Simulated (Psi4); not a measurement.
**TPSSh/aug-cc-pVDZ run of SiH3Cl (chlorosilane)**

Aim: the vertical singlet–triplet gap of SiH3Cl (chlorosilane) at TPSSh/aug-cc-pVDZ, from 2 runs. 

The calculation is run with Psi4 1.11.

**Measured values to compare with.**

From NIST CCCBDB, for the gas: dipole moment 1.31 D.

The runs below are set against these values where they give the same quantity.

### 1 The structure to begin with

The species is SiH3Cl (5 atoms), meant as a singlet with charge 0. As SMILES, `[SiH3]Cl`. Geometry: relaxed at PBE0-D4/def2-TZVP.

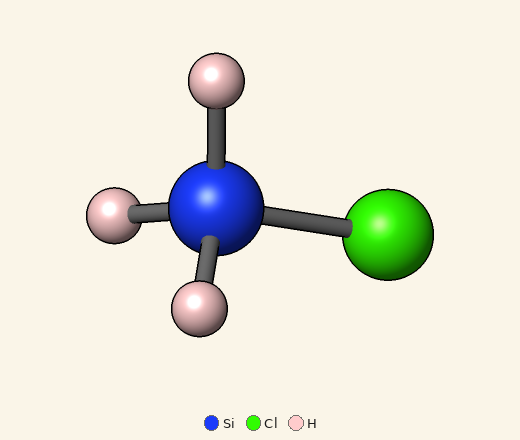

Viewed from a chosen angle; silicon blue, chlorine green, hydrogen pink.

### 2 Energy and forces at TPSSh/aug-cc-pVDZ

Contents of clh3si.xyz:

```xyz
5
ClH3Si
Si    -0.112000     0.018600    -0.030900
Cl     1.838300    -0.513500     0.329900
H     -0.950900    -0.488300     1.079100
H     -0.534700    -0.585700    -1.314900
H     -0.190800     1.495400    -0.104700
```

Contents of clh3si.py:

```python
import psi4

psi4.set_memory(1600000000)
psi4.set_num_threads(1)
psi4.core.set_output_file('clh3si.out', False)

with open('clh3si.xyz') as f:
    atoms = ''.join(f.readlines()[2:])
m = psi4.geometry('0 1\n' + atoms + 'symmetry c1\nno_reorient\nno_com')

psi4.set_options({
    'reference': 'rks',
    'puream': True,
    'e_convergence': 1e-09,
    'd_convergence': 1e-08,
    'scf_type': 'pk',
    'dft_radial_points': 99,
    'dft_spherical_points': 590,
})

e_tot, wfn = psi4.gradient("tpssh/aug-cc-pVDZ", return_wfn=True)
psi4.oeprop(wfn, "LOWDIN_CHARGES", "MAYER_INDICES", "MULLIKEN_CHARGES")
print('gradient / Eh bohr^-1')
print(e_tot.np.round(6))
print(f'energy = {wfn.energy():.10f} Eh')
for k, v in sorted(psi4.core.scalar_variables().items()):
    print(f'{k:45s} {v:18.10f}')
```

On the command line:

```console
$ python clh3si.py
```

clh3si.out:

```text
[...]
  Running in c1 symmetry.
[...]
  Nuclear repulsion =   86.337218216617615
[...]
  Multiplicity = 1
[...]
  Nalpha       = 17
  Nbeta        = 17
[...]
    Number of basis functions: 81
[...]
   @RKS iter   1:  -751.53314584398424   -2.34206e-01   2.93159e-03 ADIIS/DIIS
[...]
   @RKS iter   9:  -751.57371608207620   -1.84173e-11   4.07822e-09 DIIS
[...]
    Orbital Energies [Eh]
    ---------------------
    Doubly Occupied:
       1A   -101.387691     2A    -66.053239     3A     -9.379942
       4A     -7.126049     5A     -7.119351     6A     -7.119351
       7A     -5.267816     8A     -3.618319     9A     -3.614062
      10A     -3.614062    11A     -0.812091    12A     -0.537893
      13A     -0.384036    14A     -0.375335    15A     -0.375327
      16A     -0.306637    17A     -0.306633
[...]
  @RKS Final Energy:  -751.57371608207620
   => Energetics <=
    Nuclear Repulsion Energy =             86.3372182166176145
    One-Electron Energy =               -1210.0861258795800950
    Two-Electron Energy =                 417.6177290912901299
    DFT Exchange-Correlation Energy =     -45.4425375104039446
    Empirical Dispersion Energy =           0.0000000000000000
    VV10 Nonlocal Energy =                  0.0000000000000000
    Total Energy =                       -751.5737160820762028
[...]
 Multipole Moments:
 ------------------------------------------------------------------------------------
     Multipole            Electronic (a.u.)      Nuclear  (a.u.)        Total (a.u.)
 ------------------------------------------------------------------------------------
 L = 1.  Multiply by 2.5417464519 to convert [e a0] to [Debye]
 Dipole X            :        -53.4320272           52.9249927           -0.5070345
 Dipole Y            :         15.3463208          -15.2079489            0.1383718
 Dipole Z            :         -9.2310722            9.1372038           -0.0938685
 Magnitude           :                                                    0.5338933
[...]
  -Total Gradient:
     Atom            X                  Y                   Z
    ------   -----------------  -----------------  -----------------
       1        0.013043618178    -0.003547005983     0.002378926258
       2       -0.014351309105     0.003913779216    -0.002652172783
       3        0.001060712527     0.000884459523    -0.001825332767
       4        0.000401954002     0.001056197452     0.002031230494
       5       -0.000155623286    -0.002307490377     0.000066875137
[...]
  Mulliken Charges: (a.u.)
   Center  Symbol    Alpha    Beta     Spin     Total
       1    SI     6.91727  6.91727  0.00000  0.16546
       2    CL     8.69170  8.69170  0.00000 -0.38339
       3     H     0.46370  0.46370  0.00000  0.07259
       4     H     0.46366  0.46366  0.00000  0.07268
       5     H     0.46367  0.46367  0.00000  0.07266
   Total alpha = 17.00000, Total beta = 17.00000, Total charge =  0.00000
  Lowdin Charges: (a.u.)
   Center  Symbol    Alpha    Beta     Spin     Total
       1    SI     6.80610  6.80610  0.00000  0.38781
[...]
```

Standard output:

```text
gradient / Eh bohr^-1
[[ 1.3044e-02 -3.5470e-03  2.3790e-03]
 [-1.4351e-02  3.9140e-03 -2.6520e-03]
 [ 1.0610e-03  8.8400e-04 -1.8250e-03]
 [ 4.0200e-04  1.0560e-03  2.0310e-03]
 [-1.5600e-04 -2.3070e-03  6.7000e-05]]
energy = -751.5737160821 Eh
CURRENT ENERGY                                   -751.5737160821
CURRENT REFERENCE ENERGY                         -751.5737160821
DD SOLVATION ENERGY                                 0.0000000000
DFT FUNCTIONAL TOTAL ENERGY                      -751.5737160821
DFT TOTAL ENERGY                                 -751.5737160821
DFT VV10 ENERGY                                     0.0000000000
DFT XC ENERGY                                     -45.4425375104
GRID ELECTRONS ALPHA                               17.0000001028
GRID ELECTRONS BETA                                17.0000001028
GRID ELECTRONS TOTAL                               34.0000002055
NUCLEAR REPULSION ENERGY                           86.3372182166
ONE-ELECTRON ENERGY                             -1210.0861258796
PCM POLARIZATION ENERGY                             0.0000000000
PE ENERGY                                           0.0000000000
SCF ITERATION ENERGY                             -751.5737160821
SCF ITERATIONS                                      9.0000000000
SCF TOTAL ENERGY                                 -751.5737160821
TWO-ELECTRON ENERGY                               417.6177290913
XC GRID RADIAL POINTS                              99.0000000000
XC GRID SPHERICAL POINTS                          590.0000000000
XC GRID TOTAL POINTS                           282717.0000000000
```

It took 68 s on 1 thread of Intel Xeon Platinum 8259CL at 2.50GHz (Skylake/Cascade Lake), shared host; peak memory 0.93 GiB.

### 3 The triplet, same level

Contents of input.in:

```
memory 1.6 GB

molecule system {
  0 3
  Si
  Cl 1 r2
  H 1 r3 2 a3
  H 1 r4 3 a4 2 d4
  H 1 r5 4 a5 3 d5

  r2 = 2.053528
  r3 = 1.480811
  a3 = 108.52006
  r4 = 1.480713
  a4 = 110.40053
  d4 = 118.82183
  r5 = 1.480741
  a5 = 110.40279
  d5 = -122.35535
  symmetry c1
  no_reorient
  no_com
}

set reference uks
set puream true
set e_convergence 1e-09
set d_convergence 1e-08
set scf_type pk
set dft_radial_points 99
set dft_spherical_points 590
set maxiter 100

result, w = gradient("tpssh/aug-cc-pVDZ", return_wfn=True)
print_variables()
```

On the command line:

```console
$ psi4 -n 1 input.in input.out
```

input.out:

```text
[...]
  Running in c1 symmetry.
[...]
  Nuclear repulsion =   86.337215321906783
[...]
  Multiplicity = 3
[...]
  Nalpha       = 18
  Nbeta        = 16
[...]
    Number of basis functions: 81
[...]
   @UKS iter   1:  -751.20856440776186    9.03753e-02   4.10489e-03 DIIS/ADIIS
[...]
   @UKS iter  22:  -751.32018859294305   -3.52429e-12   9.55024e-09 DIIS
[...]
   @S^2 Observed:                2.004663531E+00
[...]
    Orbital Energies [Eh]
    ---------------------
    Alpha Occupied:
       1A   -101.462742     2A    -66.049127     3A     -9.454599
       4A     -7.204972     5A     -7.196289     6A     -7.190548
       7A     -5.267252     8A     -3.617308     9A     -3.615780
      10A     -3.612314    11A     -0.885256    12A     -0.574479
      13A     -0.443694    14A     -0.429185    15A     -0.407468
      16A     -0.381866    17A     -0.347253    18A     -0.081239
    Alpha Virtual:
      19A     -0.021835    20A     -0.002653    21A     -0.001795
      22A      0.014860    23A      0.019463    24A      0.022487
      25A      0.035427    26A      0.061103    27A      0.065426
[...]
  @UKS Final Energy:  -751.32018859294305
   => Energetics <=
    Nuclear Repulsion Energy =             86.3372153219067826
    One-Electron Energy =               -1208.6828590571669793
    Two-Electron Energy =                 416.3712344959433267
    DFT Exchange-Correlation Energy =     -45.3457793536262130
    Empirical Dispersion Energy =           0.0000000000000000
    VV10 Nonlocal Energy =                  0.0000000000000000
    Total Energy =                       -751.3201885929430546
[...]
 Multipole Moments:
 ------------------------------------------------------------------------------------
     Multipole            Electronic (a.u.)      Nuclear  (a.u.)        Total (a.u.)
 ------------------------------------------------------------------------------------
 L = 1.  Multiply by 2.5417464519 to convert [e a0] to [Debye]
 Dipole X            :          0.0000186           -0.0000018            0.0000168
 Dipole Y            :          0.1539318            0.0001725            0.1541043
 Dipole Z            :          5.7031928           -5.2501854            0.4530074
 Magnitude           :                                                    0.4785017
[...]
  -Total Gradient:
     Atom            X                  Y                   Z
    ------   -----------------  -----------------  -----------------
       1       -0.000004507358     0.029232575444     0.082241690798
       2       -0.000000414605    -0.001778485505    -0.091718132606
       3       -0.000002061002    -0.018454528448     0.007557817160
       4        0.008749223789    -0.004497097895     0.000962749566
       5       -0.008743334202    -0.004502561857     0.000960256853
[...]
```

It took 2.5 min on 1 thread of Intel Xeon Platinum 8259CL at 2.50GHz (Skylake/Cascade Lake), shared host; peak memory 0.98 GiB.

### 4 Results

Level: TPSSh/aug-cc-pVDZ.

```
                                        quantity          value
                           singlet: total energy  -751.57372 Eh
                          singlet: dipole moment         1.36 D
                            singlet: HOMO energy       -8.34 eV
                            singlet: LUMO energy       -0.67 eV
                          singlet: HOMO–LUMO gap        7.68 eV
               singlet: largest force on an atom     0.777 eV/Å
                           triplet: total energy  -751.32019 Eh
                          triplet: dipole moment         1.22 D
     triplet: HOMO energy (highest over α and β)       -2.21 eV
                                   triplet: ⟨S²⟩          2.005
               triplet: largest force on an atom     4.717 eV/Å
vertical energy of the triplet above the singlet       6.899 eV
```

**Reading.** At this shape the triplet lies 6.90 eV (666 kJ/mol) above the singlet. The largest force (singlet) is 0.78 eV/Å: the shape isn't a stationary point for this species at this level. At TPSSh/aug-cc-pVDZ: The measured dipole moment is 1.31 D (NIST CCCBDB); the computed value is 0.05 D (4 %) too high.
